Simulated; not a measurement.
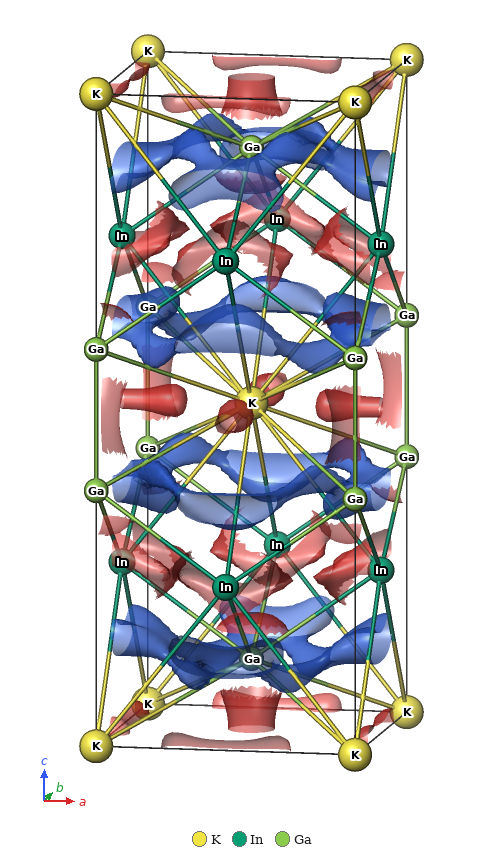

The picture shows: KIn2Ga2. Density of the crystal less the densities of its K sublattice and of the rest (In and Ga), each computed alone with the atoms in place (the rest without spin, the K sublattice without): blue surfaces at +0.006 and red ones at −0.006 e/Å³, in the conventional cell seen slightly off an axis (the regions close to the nuclei are left out). Cores are masked to 1.0 Å (K), 0.9 Å (In) and 0.8 Å (Ga).

Space group I4/mmm. The cell comes from a database of computed structures, not from a measurement.

All numbers below come from DFT PBEsol, scalar-relativistic, plane waves, PAW.

In a PAW calculation such maps are meaningful between the atoms, not at the nuclei.

Q: Which way does charge flow, and where does it go?

A: Over the whole cell, outside the masked cores, the largest gain, 0.008 e/Å³, lies 1.4 Å from an indium nucleus, and the largest loss, 0.012 e/Å³, lies 0.9 Å from a gallium nucleus.
- About 0.2 e is rearranged for each K atom.
- By Bader's partition K carries +0.71 e, so it gives electrons to the rest. Among metals such charges hang on how the charge between the atoms is shared out.

Q: How much energy binds the K sublattice to the rest, with both frozen?

A: E(crystal) − E(K sublattice) − E(rest) is −2.0 eV for each K atom (negative: bound). The references are the frozen sublattices, not the elements, so this isn't a formation energy. A moment in a sublattice run without spin would make it less negative.

Run times: 44 s (whole crystal), 31 s (the rest) and 5.2 s (sublattice K), on 2 threads of Arm Neoverse N1, with other jobs on the host.
